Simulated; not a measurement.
# Pd: geometry relaxation (part 1 of 2)

- system: Pd (4 atoms in the cell)
- method: DFT, PBEsol, plane waves, PAW, no spin polarisation

The structure derives from a Materials Project entry. Figures and captions count atoms from 1; the log counts them from 0 in places.

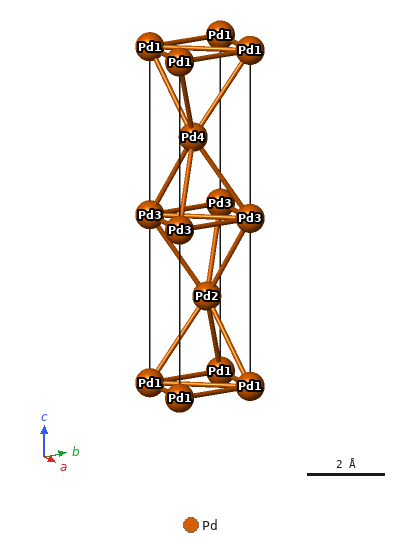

*The input geometry (ball-and-stick view of the cell of the calculation, seen slightly off an axis; atoms are numbered from 1 in the order of the input).*

Input:
```yaml
crystal:
  lattice:
    - [2.710819171, 0.0, 0.0]
    - [-1.3554095855, 2.3476382671, 0.0]
    - [0.0, 0.0, 8.949900868]
  atoms:
    - { symbol: Pd, position: [0.0, 0.0, 0.0] }
    - { symbol: Pd, position: [0.3333333333, 0.6666666667, 0.25] }
    - { symbol: Pd, position: [0.0, 0.0, 0.5] }
    - { symbol: Pd, position: [0.6666666667, 0.3333333333, 0.75] }
basis:
  ecutwfc: 420
  ecutrho_ratio: 9
kpoints:
  mp_grid: { grid: [18, 18, 6] }
hamiltonian:
  xc: pbesol
scf:
  occupations: { method: gaussian, width: 0.1 }
  eigensolver: { kind: davidson }
output:
  forces: true
  eigenvalues: true
  stress: true
relax:
  adjacent_minimum: "off"
  f_tol: 0.008
  max_steps: 50
  cell: { stress_tol: 0.08, p_target: 5.0 }
```

Command:
```bash
dft run input.yaml --threads 1 --pin off --max-ram 2560MiB --backend cpu --events-out ev --progress --plain --runs-dir out
```

Output:
```
Engine: dft, x86_64-unknown-linux-gnu
Pseudopotentials: kind: paw
Pseudopotential: Pd, paw, valence charge 18, recommended cutoff 420 eV (normal), Pd.paw
Functional definition: PBEsol
  exchange = pbesol_x
  correlation = pbesol_c
Crystal: 4 atoms, lattice volume = 56.957 Å³
Basis set: ecut = 420 eV, 1127 PW (Γ), exchange–correlation on 60×60×180 points (8 copies of the dense FFT grid, shifted against one another)
Bands: 44, of which v1, the nominal top of the filled ones, is band 36 counted from 1 (35 counted from 0)
Symmetry: 24 space group operations
Space group: P63/mmc (ITA 194), of the structure as read, at distance tolerance 3.8e-5 Å
k-points: 148 of 1944
Non-local potential: Pd, projectors of the file, l = 0: 2, l = 1: 2, l = 2: 2, l = 3: 1
PAW form: soft (Blöchl's): semilocal exchange-correlation on the pseudo side does not see the compensation charge
PAW frozen core: Pd, regenerated for the run's functional, and the local potential with it (the file was generated under x = pbe(κ = 0.804, μ = 0.2195149727645171), c = pbe(β = 0.06672455060314922))
PAW one-centre angular grid: Pd, 590 points (default); XC on 64 Gauss nodes
Initial density: superposition of atomic densities (neutral atoms: chi_scale 0, normalization atom), corrected by the library's trained network
Initial wavefunctions: pseudopotential atomic-orbital guess
Functional: x = pbesol(κ = 0.804, μ = 0.12345679012345678), c = pbesol(β = 0.046)
SCF iter   1: F=—  HF=-27626.538123 eV  |F-HF|=—  |Δ(HF+E_count)|=         —  Δρ=1.11e-2  dr2=5.82e-2  ethr=1.77e-3  ⟨swp⟩=10.2  Hψ=28305  notcnv=0
preconditioner: auto → Kerker (q_TF=auto, 2.837 Å⁻¹)  [metal: Δε(μ)=0.005 eV  Ē_g=9.690 eV  σ=0.100 eV  W_gap=0.03  n_scr=26 (ndim 8)  ℏωp=31.1 eV  f_vac=0.000  D(μ)=9.08/eV (n_scr^D=140)]
SCF iter   2: F=—  HF=-27626.527628 eV  |F-HF|=—  |Δ(HF+E_count)|=   1.05e-2  Δρ=4.53e-3  dr2=1.04e-2  ethr=8.09e-5  ⟨swp⟩=2.7  Hψ=12469  notcnv=0  defer=29
iter 3 solved again at ethr=5.42e-7 eV; its pass at ethr=1.44e-5 eV (dr2=3.91e-4 eV) is discarded
SCF iter   3: F=—  HF=-27626.525743 eV  |F-HF|=—  |Δ(HF+E_count)|=   1.89e-3  Δρ=6.76e-4  dr2=3.91e-4  ethr=5.42e-7  ⟨swp⟩=2.5  Hψ=25816  notcnv=0
SCF iter   4: F=—  HF=-27626.525722 eV  |F-HF|=—  |Δ(HF+E_count)|=   2.02e-5  Δρ=1.97e-4  dr2=4.16e-5  ethr=5.42e-7  ⟨swp⟩=2.0  Hψ=11992  notcnv=0
SCF iter   5: F=—  HF=-27626.525717 eV  |F-HF|=—  |Δ(HF+E_count)|=   4.95e-6  Δρ=5.03e-5  dr2=3.03e-6  ethr=5.78e-8  ⟨swp⟩=2.0  Hψ=11995  notcnv=0
SCF iter   6: F=-27626.525717 eV  HF=-27626.525717 eV  |F-HF|=3.31e-8  |Δ(HF+E_count)|=   2.47e-7  Δρ=1.27e-5  dr2=7.32e-8  ethr=4.21e-9  ⟨swp⟩=2.2  Hψ=12035  notcnv=0
the search or the solves at the SCF's close seem to have found levels that the self-consistency loop had missed (the run counts 1). By its estimate they hold under 1e-12 electrons; where the run keeps them, the occupations were computed again with them
SCF 1 converged in 6 iterations: F = -27626.525717 eV  dr2 = 7.32e-8
  Residual-converged pass: ⟨swp⟩=3.1  Hψ=16383  notcnv=0  max |occ|·‖R‖ = 6.6e-6 eV (tolerance 6.7e-6 eV)  dr2=7.24e-8  dr2_onsite=2.17e-9  max |Δocc| = 6.4e-9
  greatest PAW one-centre occupation: 0.999 electrons in one spin orbital (limit 2), on the Pd atom at site 2 (counted from 0), in its partial waves of l = 0
relax step   1: F+E_penalty+E_count = -27626.52571704 eV  Δ(F+E_penalty+E_count) = +0.000e0 eV  max|allowed force component| = 1.272e-17 eV/Å  Δτ_max = 0.0000 Å  P = +5.105 GPa  Ω = 56.957 Å³  (6 SCF iters, dr2 threshold 1.00e-7 eV, accepted)
Crystal: 4 atoms, lattice volume = 57.006 Å³
Initial density: handed on by an earlier stage of this run
Initial wavefunctions: those handed on with the density
iter 1 solved again at ethr=7.36e-7 eV; its pass at ethr=1.00e-1 eV (dr2=5.30e-4 eV) is discarded
SCF iter   1: F=—  HF=-27626.527210 eV  |F-HF|=—  |Δ(HF+E_count)|=         —  Δρ=1.25e-4  dr2=5.17e-6  ethr=7.36e-7  ⟨swp⟩=3.8  Hψ=26232  notcnv=0
preconditioner: auto → Kerker (q_TF=auto, 2.837 Å⁻¹)  [metal: Δε(μ)=0.004 eV  Ē_g=9.727 eV  σ=0.100 eV  W_gap=0.02  n_scr=26 (ndim 8)  ℏωp=31.1 eV  f_vac=0.000  D(μ)=9.25/eV (n_scr^D=152)]
SCF iter   2: F=—  HF=-27626.527210 eV  |F-HF|=—  |Δ(HF+E_count)|=   7.17e-7  Δρ=6.21e-5  dr2=1.42e-6  ethr=7.18e-9  ⟨swp⟩=2.2  Hψ=12041  notcnv=0
iter 3 solved again at ethr=1.19e-10 eV; its pass at ethr=1.97e-9 eV (dr2=8.59e-8 eV) is discarded
SCF iter   3: F=—  HF=-27626.527209 eV  |F-HF|=—  |Δ(HF+E_count)|=   2.83e-7  Δρ=1.33e-5  dr2=8.99e-8  ethr=1.19e-10  ⟨swp⟩=2.1  Hψ=24017  notcnv=0
iter 4 did not close the SCF: its close was put off for the readings that it lacked (scf_convergence_deferred on its scf_iter line)
SCF iter   4: F=-27626.527209 eV  HF=-27626.527209 eV  |F-HF|=1.43e-9  |Δ(HF+E_count)|=   1.42e-8  Δρ=2.91e-6  dr2=3.42e-9  ethr=1.19e-10  ⟨swp⟩=3.0  Hψ=13969  notcnv=0
iter 5 did not close the SCF: its close was put off for the readings that it lacked (scf_convergence_deferred on its scf_iter line)
SCF iter   5: F=-27626.527209 eV  HF=-27626.527209 eV  |F-HF|=8.73e-11  |Δ(HF+E_count)|=  8.37e-11  Δρ=9.77e-7  dr2=4.30e-10  ethr=4.75e-12  ⟨swp⟩=3.0  Hψ=12974  notcnv=0
SCF iter   6: F=-27626.527209 eV  HF=-27626.527209 eV  |F-HF|=1.46e-11  |Δ(HF+E_count)|=  3.64e-12  Δρ=1.89e-7  dr2=2.58e-11  ethr=1.19e-12 (applied; sched 1.00e-12)  ⟨swp⟩=2.0  Hψ=11992  notcnv=0
SCF 2 converged in 6 iterations: F = -27626.527209 eV  dr2 = 2.58e-11
  Residual-converged pass: ⟨swp⟩=1.9  Hψ=6820  notcnv=0  max |occ|·‖R‖ = 4.1e-6 eV (tolerance 4.1e-6 eV)  dr2=2.60e-11  dr2_onsite=3.99e-13  max |Δocc| = 6.7e-13
relax step   2: F+E_penalty+E_count = -27626.52720928 eV  Δ(F+E_penalty+E_count) = -1.492e-3 eV  max|allowed force component| = 3.701e-17 eV/Å  Δτ_max = 0.0000 Å  P = +4.911 GPa  Ω = 57.006 Å³  energy of the carried Pulay correction = -1.490e-5 eV  (6 SCF iters, dr2 threshold 3.81e-8 eV, accepted)
Crystal: 4 atoms, lattice volume = 56.984 Å³
iter 1 solved again at ethr=1.39e-7 eV; its pass at ethr=1.00e-1 eV (dr2=9.98e-5 eV) is discarded
SCF iter   1: F=—  HF=-27626.526554 eV  |F-HF|=—  |Δ(HF+E_count)|=         —  Δρ=3.82e-5  dr2=6.65e-7  ethr=1.39e-7  ⟨swp⟩=3.4  Hψ=26111  notcnv=0
preconditioner: auto → Kerker (q_TF=auto, 2.837 Å⁻¹)  [metal: Δε(μ)=0.004 eV  Ē_g=9.730 eV  σ=0.100 eV  W_gap=0.02  n_scr=26 (ndim 8)  ℏωp=31.1 eV  f_vac=0.000  D(μ)=9.24/eV (n_scr^D=152)]
SCF iter   2: F=—  HF=-27626.526554 eV  |F-HF|=—  |Δ(HF+E_count)|=   5.73e-8  Δρ=2.26e-5  dr2=2.08e-7  ethr=9.24e-10  ⟨swp⟩=2.0  Hψ=11999  notcnv=0
iter 3 solved again at ethr=9.11e-12 eV; its pass at ethr=2.89e-10 eV (dr2=6.56e-9 eV) is discarded
iter 3 did not close the SCF: its close was put off for the readings that it lacked (scf_convergence_deferred on its scf_iter line)
SCF iter   3: F=-27626.526554 eV  HF=-27626.526554 eV  |F-HF|=3.69e-9  |Δ(HF+E_count)|=   4.08e-8  Δρ=3.56e-6  dr2=7.22e-9  ethr=9.11e-12  ⟨swp⟩=2.2  Hψ=24170  notcnv=0
iter 4 did not close the SCF: its close was put off for the readings that it lacked (scf_convergence_deferred on its scf_iter line)
SCF iter   4: F=-27626.526554 eV  HF=-27626.526554 eV  |F-HF|=5.09e-11  |Δ(HF+E_count)|=   1.03e-9  Δρ=1.00e-6  dr2=3.01e-10  ethr=9.11e-12  ⟨swp⟩=3.0  Hψ=14641  notcnv=0
iter 5 did not close the SCF: its close was put off for the readings that it lacked (scf_convergence_deferred on its scf_iter line)
SCF iter   5: F=-27626.526554 eV  HF=-27626.526554 eV  |F-HF|=3.64e-12  |Δ(HF+E_count)|=  6.91e-11  Δρ=2.11e-7  dr2=1.63e-11  ethr=1.19e-12 (applied; sched 1.00e-12)  ⟨swp⟩=2.0  Hψ=11992  notcnv=0
SCF iter   6: F=-27626.526554 eV  HF=-27626.526554 eV  |F-HF|=7.28e-12  |Δ(HF+E_count)|=  3.64e-12  Δρ=4.76e-8  dr2=7.91e-13  ethr=1.19e-12 (applied; sched 1.00e-12)  ⟨swp⟩=2.0  Hψ=11992  notcnv=0
SCF 3 converged in 6 iterations: F = -27626.526554 eV  dr2 = 7.91e-13
relax step   3: F+E_penalty+E_count = -27626.52655364 eV  Δ(F+E_penalty+E_count) = +6.556e-4 eV  max|allowed force component| = 5.551e-17 eV/Å  Δτ_max = 0.0000 Å  P = +4.997 GPa  Ω = 56.984 Å³  energy of the carried Pulay correction = -8.279e-6 eV  (6 SCF iters, dr2 threshold 2.45e-8 eV, accepted)
Initial wavefunctions: pseudopotential atomic-orbital guess (no wavefunctions were taken with the density)
iter 1 solved again at ethr=8.20e-8 eV; its pass at ethr=1.00e-1 eV (dr2=5.90e-5 eV) is discarded
SCF iter   1: F=—  HF=-27626.526564 eV  |F-HF|=—  |Δ(HF+E_count)|=         —  Δρ=3.36e-6  dr2=4.45e-10  ethr=8.20e-8  ⟨swp⟩=13.6  Hψ=55767  notcnv=3
eigensolver tolerance schedule: the retry pair's looser diagonalisation over-reported the residual by 132624.25 of it (diagonalisation noise at 0.12 of the residual, at the tolerance the schedule requests for it); recorded, not acted on — ethr = c·dr2/N_el stays at c = 1.0e-1
iter 2 did not close the SCF: its close was put off for the readings that it lacked (scf_convergence_deferred on its scf_iter line)
SCF iter   2: F=-27626.526564 eV  HF=-27626.526564 eV  |F-HF|=4.95e-10  |Δ(HF+E_count)|=   6.05e-8  Δρ=1.57e-6  dr2=8.09e-11  ethr=2.39e-12 (applied; sched 1.00e-12)  ⟨swp⟩=4.9  Hψ=23293  notcnv=0
iter 3 did not close the SCF: its close was put off for the readings that it lacked (scf_convergence_deferred on its scf_iter line)
SCF iter   3: F=-27626.526564 eV  HF=-27626.526564 eV  |F-HF|=1.31e-10  |Δ(HF+E_count)|=  3.89e-10  Δρ=7.90e-7  dr2=1.58e-11  ethr=1.19e-12 (applied; sched 1.00e-12)  ⟨swp⟩=2.0  Hψ=11992  notcnv=0
iter 4 did not close the SCF: its close was put off for the readings that it lacked (scf_convergence_deferred on its scf_iter line)
SCF iter   4: F=-27626.526564 eV  HF=-27626.526564 eV  |F-HF|=7.28e-12  |Δ(HF+E_count)|=  1.35e-10  Δρ=3.27e-8  dr2=3.73e-13  ethr=1.19e-12 (applied; sched 1.00e-12)  ⟨swp⟩=2.0  Hψ=11992  notcnv=0
iter 5 did not close the SCF: its close was put off for the readings that it lacked (scf_convergence_deferred on its scf_iter line)
SCF iter   5: F=-27626.526564 eV  HF=-27626.526564 eV  |F-HF|=7.28e-12  |Δ(HF+E_count)|=  3.64e-12  Δρ=1.15e-8  dr2=3.88e-14  ethr=1.19e-12 (applied; sched 1.00e-12)  ⟨swp⟩=2.0  Hψ=11992  notcnv=0
SCF iter   6: F=-27626.526564 eV  HF=-27626.526564 eV  |F-HF|=3.64e-12  |Δ(HF+E_count)|=  3.64e-12  Δρ=1.99e-9  dr2=1.49e-15  ethr=1.19e-12 (applied; sched 1.00e-12)  ⟨swp⟩=2.0  Hψ=11992  notcnv=0
SCF 4 converged in 6 iterations: F = -27626.526564 eV  dr2 = 1.49e-15
  Residual-converged pass: ⟨swp⟩=1.0  Hψ=6515  notcnv=0  max |occ|·‖R‖ = 1.9e-7 eV (tolerance 2.1e-7 eV)  dr2=1.49e-15  dr2_onsite=3.97e-16  max |Δocc| = 9.3e-13
  greatest PAW one-centre occupation: 0.999 electrons in one spin orbital (limit 2), on the Pd atom at site 0 (counted from 0), in its partial waves of l = 0
relax step   4: F+E_penalty+E_count = -27626.52656380 eV  Δ(F+E_penalty+E_count) = -1.016e-5 eV  max|allowed force component| = 4.626e-17 eV/Å  Δτ_max = 0.0000 Å  P = +4.997 GPa  Ω = 56.984 Å³  stress off target by 1.45e-2 GPa  SCF on the basis re-selected at this cell (its energy is not comparable with the rows above)  (6 SCF iters)
```

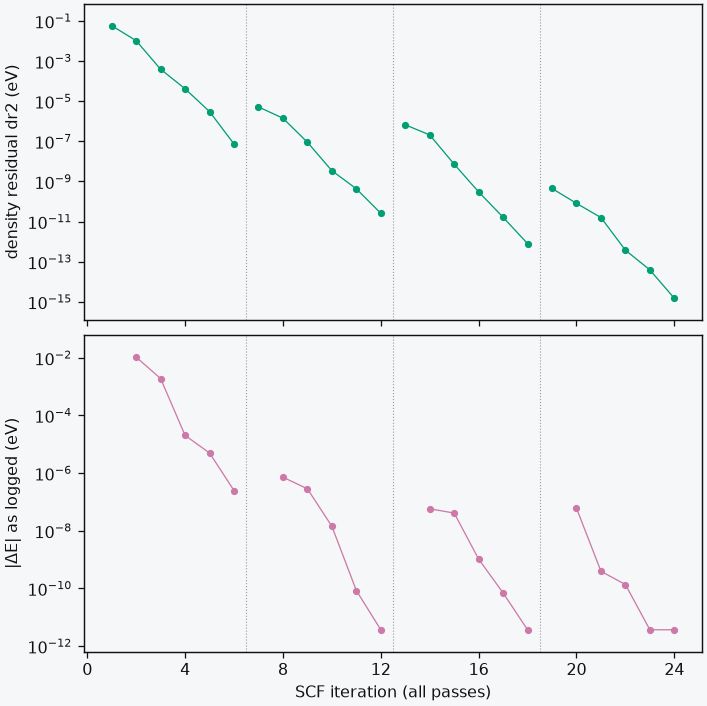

*Convergence of the self-consistent field: density residual dr2 and size of the energy change against the SCF iteration. The dotted lines part the SCF passes of the relaxation: geometry steps, rejected trials and re-solves on a re-selected basis.*

The passes take 6, 6, 6 and 6 iterations.

The run behind this (4 atoms in its input) took 40 s of wall time on one thread of Intel Xeon 6975P-C (Granite Rapids), with a peak memory of 0.62 GiB. The host was shared with other jobs. The program was a development build.
